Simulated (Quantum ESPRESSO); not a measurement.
**Bands by layer and vacuum level of bilayer T-PtS2**

Aim: the bands that angle-resolved photoemission would see on bilayer T-PtS2, and the vacuum level. Spin–orbit coupling is left out of the bands unless a step names it.

Program: Quantum ESPRESSO 7.5. Level of theory: DFT, PBE, plane waves, ultrasoft GBRV pseudopotentials, scalar-relativistic. Results are calculated unless marked as measured.

## 1. Starting point

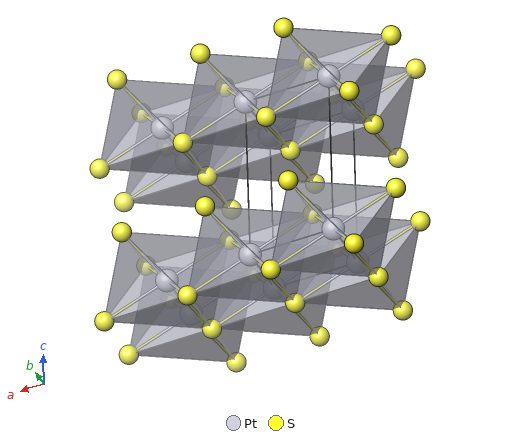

The starting structure, seen from a free direction (platinum light grey, sulfur yellow). 2×1×1 cells are drawn. Some periodic images of atoms are drawn too.

## 2. The crystal that the slab is cut from: self-consistent run

The crystal itself, as given and without relaxation, is the reference for what the surface changes.

The input, scf.in:

```
&control
  calculation = 'scf'
  prefix = 'pes'
  outdir = './tmp'
  pseudo_dir = './pp'
  tprnfor = .true.
  tstress = .true.
/
&system
  ibrav = 0
  nat = 3
  ntyp = 2
  ecutwfc = 40.0
  ecutrho = 200.0
  occupations = 'smearing'
  nbnd = 26
  smearing = 'fd'
  degauss = 0.00147
/
&electrons
  conv_thr = 3e-09
  mixing_beta = 0.5
  electron_maxstep = 120
/
ATOMIC_SPECIES
Pt 195.0840 pt_pbe_v1.4.uspp.F.UPF
S 32.0600 s_pbe_v1.4.uspp.F.UPF
CELL_PARAMETERS angstrom
 3.543200000 0.000000000 0.000000000
 -1.771600000 3.068501211 0.000000000
 0.000000000 0.000000000 5.038800000
ATOMIC_POSITIONS crystal
Pt 0.000000000 0.000000000 0.000000000
S 0.666666667 0.333333333 0.773000000
S 0.333333333 0.666666667 0.227000000
K_POINTS automatic
12 12 6 0 0 0
```

Started as:

```
$ OMP_NUM_THREADS=1 mpirun -n 8 pw.x -nk 8 -in scf.in > scf.out
```

What it wrote:

```text
Program PWSCF v.7.5 starts

     This program is part of the open-source Quantum ESPRESSO suite
     for quantum simulation of materials; please cite
         "P. Giannozzi et al., J. Phys.:Condens. Matter 21 395502 (2009);
         "P. Giannozzi et al., J. Phys.:Condens. Matter 29 465901 (2017);
         "P. Giannozzi et al., J. Chem. Phys. 152 154105 (2020);
          URL
     in publications or presentations arising from this work. More details at

     Parallel version (MPI & OpenMP), running on       8 processor cores
     Number of MPI processes:                 8
     Threads/MPI process:                     1

     MPI processes distributed on     1 nodes
     6516 MiB available memory on the printing compute node when the environment starts

     Current dimensions of program PWSCF are:
     Max number of different atomic species (ntypx) = 10
     Max number of k-points (npk) =  40000
     Max angular momentum in pseudopotentials (lmaxx) =  4
     Message from routine setup:
     using ibrav=0 with symmetry is DISCOURAGED, use correct ibrav instead

     K-points division:     npool     =       8
     Subspace diagonalization in iterative solution of the eigenvalue problem:
     a serial algorithm will be used

     G-vector sticks info
     --------------------
     sticks:   dense  smooth     PW     G-vecs:    dense   smooth      PW
     Sum         613     499    151                17587    12717    2163

     Using Slab Decomposition

     bravais-lattice index     =            0
     lattice parameter (alat)  =       6.6957  a.u.
     unit-cell volume          =     369.6968 (a.u.)^3
     number of atoms/cell      =            3
     number of atomic types    =            2
     number of electrons       =        28.00
     number of Kohn-Sham states=           26
     kinetic-energy cutoff     =      40.0000  Ry
     charge density cutoff     =     200.0000  Ry
     scf convergence threshold =      3.0E-09
     mixing beta               =       0.5000
     number of iterations used =            8  plain     mixing
     Exchange-correlation=  SLA  PW   PBX  PBC
                           (   1   4   3   4   0   0   0)

     celldm(1)=   6.695678  celldm(2)=   0.000000  celldm(3)=   0.000000
     celldm(4)=   0.000000  celldm(5)=   0.000000  celldm(6)=   0.000000

     crystal axes: (cart. coord. in units of alat)
               a(1) = (   1.000000   0.000000   0.000000 )
               a(2) = (  -0.500000   0.866025   0.000000 )
               a(3) = (   0.000000   0.000000   1.422104 )

     reciprocal axes: (cart. coord. in units 2 pi/alat)
               b(1) = (  1.000000  0.577350 -0.000000 )
               b(2) = (  0.000000  1.154701  0.000000 )
               b(3) = (  0.000000 -0.000000  0.703183 )

     PseudoPot. # 1 for Pt read from file:
     ./pp/pt_pbe_v1.4.uspp.F.UPF
     Pseudo is Ultrasoft + core correction, Zval = 16.0
     Generated by new atomic code, or converted to UPF format
     Using radial grid of  985 points,  6 beta functions with:
                l(1) =   0
                l(2) =   0
                l(3) =   1
                l(4) =   1
                l(5) =   2
                l(6) =   2
     Q(r) pseudized with  8 coefficients,  rinner =    1.300   1.300   1.300
                                                       1.300   1.300

     PseudoPot. # 2 for S  read from file:
     ./pp/s_pbe_v1.4.uspp.F.UPF
     Pseudo is Ultrasoft + core correction, Zval =  6.0
     Generated by new atomic code, or converted to UPF format
     Using radial grid of  907 points,  6 beta functions with:
                l(1) =   0
                l(2) =   0
                l(3) =   1
                l(4) =   1
                l(5) =   2
                l(6) =   2
     Q(r) pseudized with  8 coefficients,  rinner =    1.300   1.300   1.300
                                                       1.300   1.300

     atomic species   valence    mass     pseudopotential
     Pt               16.00   195.08400     Pt( 1.00)
     S                 6.00    32.06000     S ( 1.00)

     12 Sym. Ops., with inversion, found

   Cartesian axes

     site n.     atom                  positions (alat units)
         1        Pt     tau(   1) = (   0.0000000   0.0000000   0.0000000  )
         2        S      tau(   2) = (   0.5000000   0.2886751   1.0992866  )
         3        S      tau(   3) = (  -0.0000000   0.5773503   0.3228177  )

     number of k points=   100  Fermi-Dirac smearing, width (Ry)=  0.0015

     Number of k-points >= 100: set verbosity='high' to print them.

     Dense  grid:    17587 G-vectors     FFT dimensions: (  32,  32,  45)

     Smooth grid:    12717 G-vectors     FFT dimensions: (  27,  27,  40)

     Estimated max dynamical RAM per process >      30.18 MB

     Estimated total dynamical RAM >     211.37 MB

     Initial potential from superposition of free atoms

     starting charge      27.4999, renormalised to      28.0000

     negative rho (up, down):  1.788E-01 0.000E+00
     Starting wfcs are   20 randomized atomic wfcs +    6 random wfcs

     total cpu time spent up to now is        1.2 secs

     per-process dynamical memory:    27.5 Mb

     Self-consistent Calculation

     iteration #  1     ecut=    40.00 Ry     beta= 0.50
     Davidson diagonalization with overlap
     ethr =  1.00E-02,  avg # of iterations =  6.7

     negative rho (up, down):  1.644E-01 0.000E+00

     total cpu time spent up to now is        3.4 secs

     total energy              =    -257.86418824 Ry
     estimated scf accuracy    <       2.32638210 Ry

     iteration #  2     ecut=    40.00 Ry     beta= 0.50
     Davidson diagonalization with overlap
     ethr =  8.31E-03,  avg # of iterations =  2.0

     negative rho (up, down):  1.686E-01 0.000E+00

     total cpu time spent up to now is        4.8 secs

     total energy              =    -258.55524318 Ry
     estimated scf accuracy    <       2.71961806 Ry

     iteration #  3     ecut=    40.00 Ry     beta= 0.50
     Davidson diagonalization with overlap
     ethr =  8.31E-03,  avg # of iterations =  1.0

     negative rho (up, down):  1.678E-01 0.000E+00

     total cpu time spent up to now is        6.0 secs

     total energy              =    -258.95385508 Ry
     estimated scf accuracy    <       0.01744001 Ry

     iteration #  4     ecut=    40.00 Ry     beta= 0.50
     Davidson diagonalization with overlap
     ethr =  6.23E-05,  avg # of iterations =  4.8

     negative rho (up, down):  1.672E-01 0.000E+00

     total cpu time spent up to now is        8.0 secs

     total energy              =    -258.95779878 Ry
     estimated scf accuracy    <       0.00259672 Ry

     iteration #  5     ecut=    40.00 Ry     beta= 0.50
     Davidson diagonalization with overlap
     ethr =  9.27E-06,  avg # of iterations =  3.3

     negative rho (up, down):  1.672E-01 0.000E+00

     total cpu time spent up to now is        9.6 secs

     total energy              =    -258.95786110 Ry
     estimated scf accuracy    <       0.00014921 Ry

     iteration #  6     ecut=    40.00 Ry     beta= 0.50
     Davidson diagonalization with overlap
     ethr =  5.33E-07,  avg # of iterations =  3.3

     negative rho (up, down):  1.673E-01 0.000E+00

     total cpu time spent up to now is       11.0 secs

     total energy              =    -258.95789701 Ry
     estimated scf accuracy    <       0.00000858 Ry

     iteration #  7     ecut=    40.00 Ry     beta= 0.50
     Davidson diagonalization with overlap
     ethr =  3.07E-08,  avg # of iterations =  3.3

     negative rho (up, down):  1.673E-01 0.000E+00

     total cpu time spent up to now is       12.6 secs

     total energy              =    -258.95790004 Ry
     estimated scf accuracy    <       0.00000019 Ry

     iteration #  8     ecut=    40.00 Ry     beta= 0.50
     Davidson diagonalization with overlap
     ethr =  6.64E-10,  avg # of iterations =  3.8

     negative rho (up, down):  1.673E-01 0.000E+00

     total cpu time spent up to now is       14.6 secs

     total energy              =    -258.95790025 Ry
     estimated scf accuracy    <       0.00000001 Ry

     iteration #  9     ecut=    40.00 Ry     beta= 0.50
     Davidson diagonalization with overlap
     ethr =  3.60E-11,  avg # of iterations =  2.2

     negative rho (up, down):  1.673E-01 0.000E+00

     total cpu time spent up to now is       16.1 secs

     End of self-consistent calculation

     Number of k-points >= 100: set verbosity='high' to print the bands.

     the Fermi energy is    11.1874 ev

!    total energy              =    -258.95790025 Ry
     estimated scf accuracy    <          1.5E-09 Ry
     smearing contrib. (-TS)   =      -0.00000000 Ry
     internal energy E=F+TS    =    -258.95790025 Ry

     The total energy is F=E-TS. E is the sum of the following terms:
     one-electron contribution =     -98.34599646 Ry
     hartree contribution      =      64.15393500 Ry
     xc contribution           =     -73.88697094 Ry
     ewald contribution        =    -150.87886785 Ry

     convergence has been achieved in   9 iterations

     negative rho (up, down):  1.673E-01 0.000E+00

     Forces acting on atoms (cartesian axes, Ry/au):

     atom    1 type  1   force =     0.00000000   -0.00000000    0.00000000
     atom    2 type  2   force =    -0.00000000   -0.00000000   -0.04858519
     atom    3 type  2   force =    -0.00000000   -0.00000000    0.04858519

     Total force =     0.068710     Total SCF correction =     0.000033

     Computing stress (Cartesian axis) and pressure

     negative rho (up, down):  1.673E-01 0.000E+00
          total   stress  (Ry/bohr**3)                   (kbar)     P=      111.25
   0.00079440   0.00000000  -0.00000000          116.86        0.00       -0.00
   0.00000000   0.00079440  -0.00000000            0.00      116.86       -0.00
  -0.00000000  -0.00000000   0.00068003           -0.00       -0.00      100.04

     XML data file, charge density, pseudopotentials, collected wavefunctions

     Called by init_run:

     Called by electrons:

     Called by c_bands:

     Called by *egterg:

     Called by h_psi:
                                        0.00s GPU  (     547 calls)

     General routines

     Parallel routines

=------------------------------------------------------------------------------=
   JOB DONE.
=------------------------------------------------------------------------------=
```

Elapsed: 17 s, on 8 MPI ranks of Arm Neoverse N1, shared host; 2.3 min of CPU time.

Numbers from this step:

- free energy: -3523.3017 eV
- Fermi energy: 11.19 eV
- pressure: 11.12 GPa
- gap on the k-mesh: 0.8371 eV

At this level the gap is 0.84 eV on the k-mesh of the self-consistent run, which can miss the band edges.

(Continued in part 2 of 8.)

[Logs are printed without paths, hosts, clocks, repeated set-up lines and the standing remarks that a program may print on its own settings, such as how far it seeks lower states.]

[Hosts, paths, dates, database ids (printed as entryN), source tags and the programs' standing remarks are cut or masked in the printed files.]

[Maps of the electrostatic potential energy from the unnamed code leave out the sawtooth potential of an applied field or a dipole correction, so their vacuum need not be flat; work functions include it.]
